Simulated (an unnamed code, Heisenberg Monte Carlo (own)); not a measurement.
# CrTe2: the spin model worked by hand

Given the computed couplings of CrTe2, work out by hand what they imply, and check the program's own numbers.

Calculated with the unnamed code; PBE with U = 3.5 eV on Cr d; plane-wave spin-polarised DFT, collinear, PAW, exchange couplings from one run's states; PAW set soft_1.

## 1. Starting point

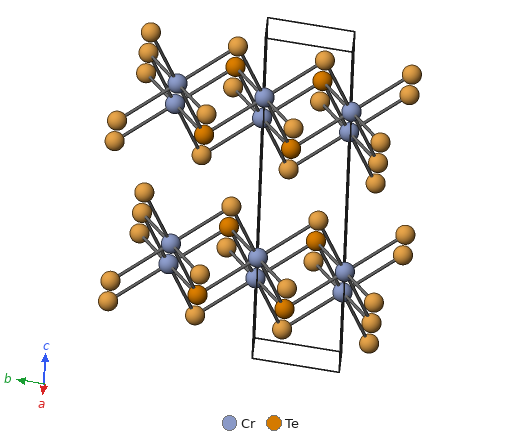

The cell as given, from a free direction (chromium light blue, tellurium orange). 1×2×1 cells are drawn. Some periodic images of atoms are drawn too.

## 2. Given

Contents of input.yaml:

```yaml
crystal:
  lattice:
    - [3.8632595901, 0.0, 0.0]
    - [-1.9316297951, 3.3456809465, 0.0]
    - [0.0, 0.0, 12.3991064244]
  atoms:
    - { symbol: Cr, position: [0.0, 0.0, 0.25], spin: 3.4 }
    - { symbol: Cr, position: [0.0, 0.0, 0.75], spin: -3.4 }
    - { symbol: Te, position: [0.33333333, 0.66666667, 0.126062265] }
    - { symbol: Te, position: [0.33333333, 0.66666667, 0.626062265] }
    - { symbol: Te, position: [0.66666667, 0.33333333, 0.373937735] }
    - { symbol: Te, position: [0.66666667, 0.33333333, 0.873937735] }
magnetization:
  spin_polarized: true
kpoints:
  mp_grid: { grid: [8, 8, 2] }
  band_path:
    path:
      - [0.0, 0.0, 0.0]
      - [0.5, 0.0, 0.0]
      - [0.3333333333, 0.3333333333, 0.0]
      - [0.0, 0.0, 0.0]
      - [0.0, 0.0, 0.5]
      - [0.5, 0.0, 0.5]
      - [0.3333333333, 0.3333333333, 0.5]
    npoints: 11
hamiltonian:
  xc: pbe
  hubbard:
    sites: [{ species: Cr, l: d, u_eff: 3.5, starting_ns: occupation_matrices }]
    projectors: ortho-atomic
  pseudopotentials: { kind: paw, paw: { folder: soft_1 } }
scf:
  occupations: { method: fermi_dirac, width: 0.05 }
  lower_state_search: "off"
output:
  write_bands: true
  eigenstates:
    nscf_kmesh: { grid: [10, 10, 3] }
    top_band: c92
    exchange_couplings: { magnetic: [{ species: Cr }] }
checkpoint:
  read: ground.run
```

The run is started by

```sh
$ dft run input.yaml --threads 4 --pin off --max-ram 8192MiB --backend cpu --events-out ev --progress --plain --runs-dir out
```

Numbers of over 12 decimals in the logs are rounded to 6 here.

The log of the run:

```text
[...]
k-point 1 ↑: bands = [... 42 lower, 9.8314, 10.3890, 10.3890, 10.6896, 10.6896, 12.2579, 12.2579, 12.9306, ... 10 higher]
  k-point 2 ↑: bands = [... 42 lower, 9.3973, 9.9879, 10.0199, 10.4547, 10.7236, 11.5482, 12.1101, 12.8931, ... 10 higher]
  k-point 19 ↓: bands = [... 42 lower, 7.5493, 7.8325, 8.2044, 8.6131, 8.9394, 10.8953, 11.1274, 13.2556, ... 10 higher]
Occupation matrices written to <dir>
[key lines of the parts left out:]
SCF converged after 12 iterations
Magnetization: -0.0000 μB (46.0000 up, 46.0000 down)
Free energy (F): -34672.694296 eV
Fermi energy:    9.604728 eV
```

Run time: 9.8 min. Hardware: 4 threads of Arm Neoverse V1, shared host; peak memory 3.6 GiB.

This run about the antiferromagnetic state, at constrained moments, gave the couplings below. The convention is E = −Σ J_ij e_i·e_j over ordered pairs of unit vectors, so every pair counts twice and J > 0 favours parallel moments. The Cr atoms that carry the moments see the same couplings, so one of them stands for all; s is +1 for neighbours whose moment is parallel in this state and −1 for opposed ones.

| distance (Å) | neighbours z | s | J (meV) |
| --- | --- | --- | --- |
| 3.86 | 6 | +1 | 12.6 |
| 6.20 | 2 | -1 | 1.38 |
| 6.69 | 6 | +1 | 1.37 |
| 7.30 | 12 | -1 | 0.0756 |
| 7.73 | 6 | +1 | -0.583 |
| 9.12 | 6 | -1 | -1.95 |
| 9.12 | 6 | -1 | -0.141 |
| 9.91 | 12 | -1 | -0.174 |
| 10.22 | 12 | +1 | -0.502 |

Shells beyond 10.22 Å are left out: from this cut on the running sum stays, over the next shells, within 2.5 % of the sum out to 11.6 Å, so closeness to the program's value is partly built in; the exercise shows the formula.

## 3. Mean-field temperature

In mean field each spin sees h = 2 J₀ m along its own direction, with J₀ = Σ z s J (the 2 comes from counting each pair twice). For classical unit spins m = coth x − 1/x with x = h/k_BT, which is x/3 for small x, so order sets in at k_BT = 2 J₀/3.

| distance (Å) | z × s × J | term (meV) | running J₀ (meV) | 2 J₀/3k_B (K) |
| --- | --- | --- | --- | --- |
| 3.86 | 6 × (+1) × (12.6) | 75.6 | 75.6 | 585 |
| 6.20 | 2 × (-1) × (1.38) | -2.76 | 72.8 | 564 |
| 6.69 | 6 × (+1) × (1.37) | 8.22 | 81.1 | 627 |
| 7.30 | 12 × (-1) × (0.0756) | -0.907 | 80.2 | 620 |
| 7.73 | 6 × (+1) × (-0.583) | -3.50 | 76.7 | 593 |
| 9.12 | 6 × (-1) × (-1.95) | 11.7 | 88.4 | 684 |
| 9.12 | 6 × (-1) × (-0.141) | 0.846 | 89.2 | 690 |
| 9.91 | 12 × (-1) × (-0.174) | 2.09 | 91.3 | 706 |
| 10.22 | 12 × (+1) × (-0.502) | -6.02 | 85.3 | 660 |

With k_B = 0.08617 meV/K: T = 2 × 85.26 / (3 × 0.08617) = 660 K. The program, summing all shells, gives 662 K.

## 4. Energies of other orders

The energy of a collinear order is −Σ z s J a spin, with the signs s of that order. Summed by program over every pair out to 11.6 Å, against the free energies of self-consistent runs at a smearing of 0.05 eV (meV a magnetic atom, above «antiferro q=(0,0,1/2) +−»; q in fractions of the reciprocal vectors of the smallest cell):

| typed order | from the couplings | self-consistent | largest moment (μB) |
| --- | --- | --- | --- |
| ferro + | 21.9 | 38.5 | 3.34 |
| antiferro q=(0,1/2,0) +− | 109 | 124 | 3.32 |

## 5. What came out

```
J₀ from the table                     : 85.3 meV
mean-field temperature by hand        : 660 K
mean-field temperature of the program : 662 K
```

The table gives J₀ = 85.3 meV and a mean-field temperature of 660 K, 0.42 % from the program's value. Summed by distance, the neighbours at 3.86 Å support the order most, with 75.6 meV. The negative terms, 4 of 9, work against the order and lower J₀ by 13.2 meV together. The couplings miss the energies of the other orders by up to 43 %; leaving out the last 1 Å of pairs moves the sums by up to 1.12 meV. Fluctuations lower the estimate: 439 K by Tyablikov, 440 K by Monte Carlo (own code), smoothed heat-capacity peak and 492 K by its susceptibility peak, against 662 K in mean field. The measured 320 K (Curie temperature; “Stability of the In-Plane Room Temperature van der Waals Ferromagnet Chromium Ditelluride and Its Conversion to Chromium-Interleaved CrTe2 Compounds” (2023, arxiv:2301.09127)) is not set against the computed temperatures: the state computed is of another kind than the measured one, or its couplings lead away from it.

**Limits.** This exercise is set only for crystals whose listed pairs give the program's mean-field value within 4 %, so that agreement is no test of the method. Temperatures are for classical spins of fixed length. The cell is a computed entry of a database, at its computed volume; whether it is the phase that this substance takes at low temperature was not checked, so the results belong to this structure alone. The program's own search for lower states was off in the run that this rests on. This state has no gap, for one spin at least. Whether the real crystal is a metal was not checked: correlation or a distortion that this level or cell lacks can open a gap in such compounds, and a U can create order in a metal.

[Logs and program files are shortened in this print: banners, set-up blocks, solver, clock and traceback lines can be left out without a mark of their own.]

[Logs are printed without paths, hosts, clocks, repeated set-up lines and the standing remarks that a program may print on its own settings, such as how far it seeks lower states.]

[Hosts, paths, dates, database ids (printed as entryN), source tags and the programs' standing remarks are cut or masked in the printed files.]

[Where a cell is said to come from a database of computed structures, the database is the Materials Project.]
